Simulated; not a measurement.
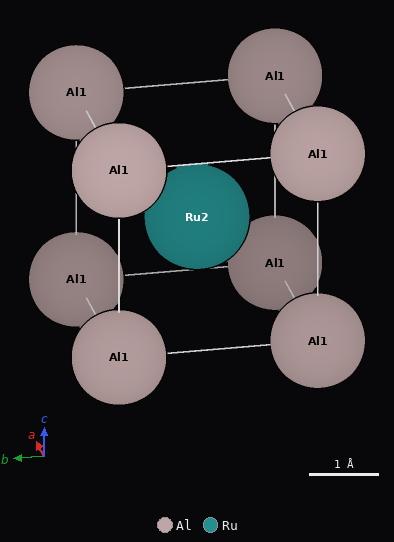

The structure as given in the input (spheres-only view of the cell of the calculation, seen at an oblique angle; atoms are numbered from 1 in the order of the input).

## Single-point calculation of AlRu

AlRu (Pm-3m, 2 atoms in the cell), computed with DFT, PBEsol, paw_fr, spin-orbit coupling.

The structure derives from an entry of the Crystallography Open Database. Figures and captions count atoms from 1; the log counts them from 0 in places.

### Output
```
Engine: dft, aarch64-unknown-linux-gnu
Pseudopotentials: kind: paw_fr
Pseudopotential: Al, paw_fr, valence charge 3, recommended cutoff 420 eV (normal), Al.paw#standard-fr
Pseudopotential: Ru, paw_fr, valence charge 16, recommended cutoff 420 eV (normal), Ru.paw#standard-fr
Functional definition: PBEsol
  exchange = pbesol_x
  correlation = pbesol_c
non-collinear run that drives no moment, with spin-orbit: no starting moment large enough to seed its density (crystal.atoms[].spin), no starting occupations that ask for one, no magnetisation constraint and no magnetic field, so the semilocal B_xc is pinned to zero
Crystal: 2 atoms, lattice volume = 26.368 Å³
Basis set: ecut = 420 eV, 485 PW (Γ), exchange–correlation on 40×40×40 points (8 copies of the dense FFT grid, shifted against one another)
Bands: 28, of which v1, the nominal top of the filled ones, is band 19 counted from 1 (18 counted from 0)
Symmetry: 48 space group operations + 48 with time reversal
Magnetic group: BNS 221.93 (UNI 1595), of the structure as read, at distance tolerance 3.0e-5 Å
k-points: 84 of 1728
Projection manifold: j_resolved (fully-relativistic pseudo-atomic orbitals)
Non-local potential: Al, projectors of the file, l = 0: 2, l = 1: 4, l = 2: 2
Non-local potential: Ru, projectors of the file, l = 0: 3, l = 1: 4, l = 2: 4, l = 3: 2
PAW form: soft (Blöchl's): semilocal exchange-correlation on the pseudo side does not see the compensation charge
PAW frozen core: Al, regenerated for the run's functional, and the local potential with it (the file was generated under x = pbe(κ = 0.804, μ = 0.2195149727645171), c = pbe(β = 0.06672455060314922))
PAW frozen core: Ru, regenerated for the run's functional, and the local potential with it (the file was generated under x = pbe(κ = 0.804, μ = 0.2195149727645171), c = pbe(β = 0.06672455060314922))
PAW one-centre angular grid: Al, 110 points (default); XC on 64 Gauss nodes
PAW one-centre angular grid: Ru, 590 points (default); XC on 64 Gauss nodes
Initial density: superposition of atomic densities (chi_scale 0.1, normalization cell, long waves kept (reshape's long-wave potential 0.00 eV rms))
Initial wavefunctions: pseudopotential atomic-orbital guess
Functional: x = pbesol(κ = 0.804, μ = 0.12345679012345678), c = pbesol(β = 0.046)
SCF iter   1: F=—  HF=-6344.906165 eV  |F-HF|=—  |Δ(HF+E_count)|=         —  Δρ=1.18e-1  dr2=4.34e0  dr2_m=0.00e0 (ungated)  ethr=3.10e-3  |M|=0.00e0 ∫|m|=0.00e0 μB  |m|>n=0.0e0 m-floor=0.0e0 τ_xc=0.0e0  β_m=0.30  ⟨swp⟩=6.4  Hψ=7006  notcnv=0  defer=20
preconditioner: auto → none  [metal: Δε(μ)=0.015 eV  Ē_g=8.903 eV  σ=0.100 eV  W_gap=0.09  n_scr=6 (ndim 8)  ℏωp=24.0 eV  f_vac=0.000  D(μ)=1.25/eV (n_scr^D=6)  sad-step TF]
SCF iter   2: F=—  HF=-6344.115375 eV  |F-HF|=—  |Δ(HF+E_count)|=   7.91e-1  Δρ=6.12e-2  dr2=1.03e0  dr2_m=0.00e0 (ungated)  ethr=3.10e-3  |M|=0.00e0 ∫|m|=0.00e0 μB  |m|>n=0.0e0 m-floor=0.0e0 τ_xc=0.0e0  β_m=0.44  ⟨swp⟩=2.7  Hψ=2332  notcnv=0  defer=264
SCF iter   3: F=—  HF=-6343.860121 eV  |F-HF|=—  |Δ(HF+E_count)|=   2.55e-1  Δρ=1.42e-2  dr2=2.42e-2  dr2_m=0.00e0 (ungated)  ethr=3.10e-3  |M|=0.00e0 ∫|m|=0.00e0 μB  |m|>n=0.0e0 m-floor=0.0e0 τ_xc=0.0e0  β_m=0.67  ⟨swp⟩=2.1  Hψ=1709  notcnv=0  defer=264
SCF iter   4: F=—  HF=-6343.859336 eV  |F-HF|=—  |Δ(HF+E_count)|=   7.85e-4  Δρ=1.45e-3  dr2=5.25e-4  dr2_m=0.00e0 (ungated)  ethr=1.27e-4  |M|=0.00e0 ∫|m|=0.00e0 μB  |m|>n=0.0e0 m-floor=0.0e0 τ_xc=0.0e0  β_m=0.67  ⟨swp⟩=2.4  Hψ=1993  notcnv=0  defer=258
SCF iter   5: F=—  HF=-6343.859228 eV  |F-HF|=—  |Δ(HF+E_count)|=   1.08e-4  Δρ=2.39e-4  dr2=1.58e-5  dr2_m=0.00e0 (ungated)  ethr=2.76e-6  |M|=0.00e0 ∫|m|=0.00e0 μB  |m|>n=0.0e0 m-floor=0.0e0 τ_xc=0.0e0  β_m=0.78  ⟨swp⟩=2.5  Hψ=1641  notcnv=0  defer=258
SCF iter   6: F=—  HF=-6343.859232 eV  |F-HF|=—  |Δ(HF+E_count)|=   3.43e-6  Δρ=7.70e-5  dr2=2.15e-6  dr2_m=0.00e0 (ungated)  ethr=8.31e-8  |M|=0.00e0 ∫|m|=0.00e0 μB  |m|>n=0.0e0 m-floor=0.0e0 τ_xc=0.0e0  β_m=0.74  ⟨swp⟩=2.0  Hψ=1278  notcnv=0  defer=258
SCF iter   7: F=-6343.859231 eV  HF=-6343.859231 eV  |F-HF|=1.23e-8  |Δ(HF+E_count)|=   3.07e-7  Δρ=8.46e-6  dr2=1.57e-8  dr2_m=0.00e0 (ungated)  ethr=5.26e-10  |M|=0.00e0 ∫|m|=0.00e0 μB  |m|>n=0.0e0 m-floor=0.0e0 τ_xc=0.0e0  ⟨swp⟩=8.0  Hψ=5813  notcnv=0
SCF 1 converged in 7 iterations: F = -6343.859231 eV  dr2 = 1.57e-8
  greatest PAW one-centre occupation: 0.999 electrons in one spin orbital (limit 2), on the Ru atom at site 1 (counted from 0), in its partial waves of l = 0
```

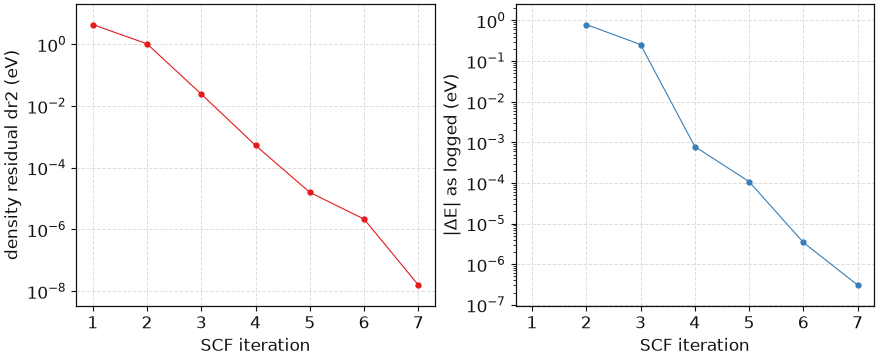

Convergence of the self-consistent field: density residual dr2 and size of the energy change against the SCF iteration. The residual falls at every step.

```
SCF converged after 7 iterations
Magnetization: |M| = 0.0000 μB,  M = (+0.0000, +0.0000, +0.0000) μB
Absolute magnetization: 0.0000 μB (∫|m|)
  site 0: m = (+0.0000, +0.0000, +0.0000) μB, |m| = 0.0000 μB  (R = 1.06 Å)
  site 1: m = (+0.0000, +0.0000, +0.0000) μB, |m| = 0.0000 μB  (R = 1.06 Å)
Free energy (F): -6343.859231 eV
Harris-Foulkes:  -6343.859231 eV  (|F-HF|=1.23e-8)
Internal energy: -6343.851868 eV  (E = F + TS)
E sigma→0 (E₀):  -6343.855550 eV
Entropy (-TS):   -0.007363 eV (-3.682 meV/atom)
Fermi energy:    16.290965 eV
--- Per-component energies (eV) ---
  E_band       = -117.100044
  E_kinetic    = 543.642879
  E_local      = -1784.100588  (includes V_loc(G=0)·N_el)
  E_nonlocal   = 356.316012
  E_hartree    = 632.681343
  E_xc         = -230.970476
  E_vxc        = -270.568290  (∫ρ·V_xc dr)
  E_paw        = -3856.688976  (= ΣΔE_a)
  E_vpaw       = -227.758872  (= ΣTr[D̂ρ^β])
  E_aug_tail   = -0.000196  (compensation charges beyond the density's cutoff)
  E_ewald      = -2005.005753
  E_core_change = 0.273888  (= ΣΔE_core)
  E_smearing   = -0.007363  (= −TS)
  E_closure    = -0.000000  (closes the sum)
  Σ components = -6343.859231   (vs F -6343.859231, Δ=0.00e0)
--- Forces (eV/Å), atoms counted from 1 ---
  atom   1  Al    -0.00000000     0.00000000    -0.00000000
  atom   2  Ru     0.00000000    -0.00000000     0.00000000
  max |Σ_I F_I| component: 7.15e-29 eV/Å
--- Stress (GPa, compression-positive) ---
       -0.106797       0.000000      -0.000000
        0.000000      -0.106797       0.000000
        0.000000       0.000000      -0.106797
  P = ⅓ Tr σ = -0.1068 GPa (-1.068 kbar)
--- Band table (eV; the first three rows and the last of 84) ---
  k-point 0: bands = ["-55.4246", "-55.4246", "-27.7563", "-27.7563", "-24.3421", "-24.3421", "-24.3421", "-24.3421", "6.5302", "6.5302", "12.6108", "12.6108", "12.6108", "12.6108", "16.4130", "16.4130", "16.4130", "16.4130", "16.6307", "16.6307", "22.2269", "22.2269", "22.5246", "22.5246", "22.5246", "22.5246", "27.3382", "27.3382"]
  k-point 1: bands = ["-55.4234", "-55.4234", "-27.7598", "-27.7598", "-24.3527", "-24.3527", "-24.3407", "-24.3407", "6.6651", "6.6651", "12.6584", "12.6584", "12.6592", "12.6592", "16.2439", "16.2439", "16.3283", "16.3283", "16.5609", "16.5609", "21.7745", "21.7745", "22.6133", "22.6133", "22.7958", "22.7958", "27.0272", "27.0272"]
  k-point 2: bands = ["-55.4203", "-55.4203", "-27.7694", "-27.7694", "-24.3814", "-24.3814", "-24.3369", "-24.3369", "7.0611", "7.0611", "12.7521", "12.7521", "12.7926", "12.7926", "15.8350", "15.8350", "15.9564", "15.9564", "16.5652", "16.5652", "20.5542", "20.5542", "23.3103", "23.3103", "23.5103", "23.5103", "26.2555", "26.2555"]
  k-point 83: bands = ["-55.3746", "-55.3746", "-27.8986", "-27.8986", "-24.5276", "-24.5276", "-24.5276", "-24.5276", "11.5428", "11.5428", "11.5428", "11.5428", "11.6289", "11.6289", "17.9533", "17.9533", "17.9533", "17.9533", "18.9806", "18.9806", "20.0533", "20.0533", "20.6035", "20.6035", "20.6035", "20.6035", "24.9555", "24.9555"]
```

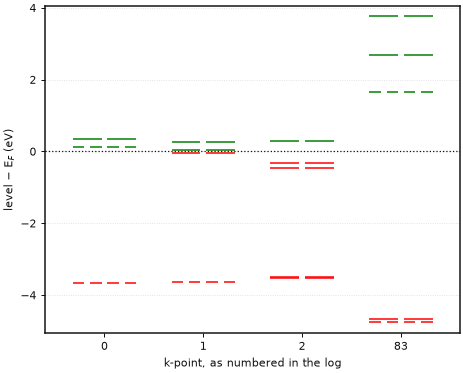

Kohn–Sham levels near the Fermi level (dotted) at the few k-points that the log prints; levels within 0.02 eV of each other stand side by side. The system is metallic on the full mesh.

This output came from the following input.

### Input file
```yaml
crystal:
  lattice:
    - [2.9764078219, 0.0, 0.0]
    - [0.0, 2.9764078219, 0.0]
    - [0.0, 0.0, 2.9764078219]
  atoms:
    - { symbol: Al, position: [0.0, 0.0, 0.0] }
    - { symbol: Ru, position: [0.5, 0.5, 0.5] }
basis:
  ecutwfc: 420
kpoints:
  mp_grid: { grid: [12, 12, 12] }
hamiltonian:
  xc: pbesol
  pseudopotentials: { kind: paw_fr }
scf:
  occupations: { method: gaussian, width: 0.1 }
output:
  forces: true
  eigenvalues: true
  stress: true
magnetization:
  noncollinear: true
  spin_orbit: true
```

Launch command:
```bash
dft run input.yaml --threads 4 --pin off --max-ram 10240MiB --backend cpu --events-out ev --progress --plain --runs-dir out
```

### Summary

```json
{"quantity": "outcome", "value": "converged"}
{"quantity": "space group (tolerance 0.01 Å)", "value": "Pm-3m (221)"}
{"quantity": "electrons treated", "value": "19"}
{"quantity": "free energy", "value": "−6343.8592 eV"}
{"quantity": "Fermi energy", "value": "16.291 eV"}
{"quantity": "gap on the k-point mesh", "value": "none (metallic)"}
{"quantity": "net moment of the cell", "value": "0.00 μB"}
{"quantity": "integrated absolute moment", "value": "0.00 μB"}
{"quantity": "pressure", "value": "−0.11 GPa"}
{"quantity": "largest force (length of the vector)", "value": "under 0.001 eV/Å"}
{"quantity": "hardware", "value": "4 threads of Arm Neoverse V2, 24 GiB of memory available, shared host"}
{"quantity": "wall time", "value": "1.9 s (CPU time 6.5 s)"}
{"quantity": "peak memory", "value": "0.44 GiB"}
```

### Notes

Settings chosen away from the usual ones: hamiltonian.pseudopotentials set to {"kind": "paw_fr"}; magnetization set to {"noncollinear": true, "spin_orbit": true}.
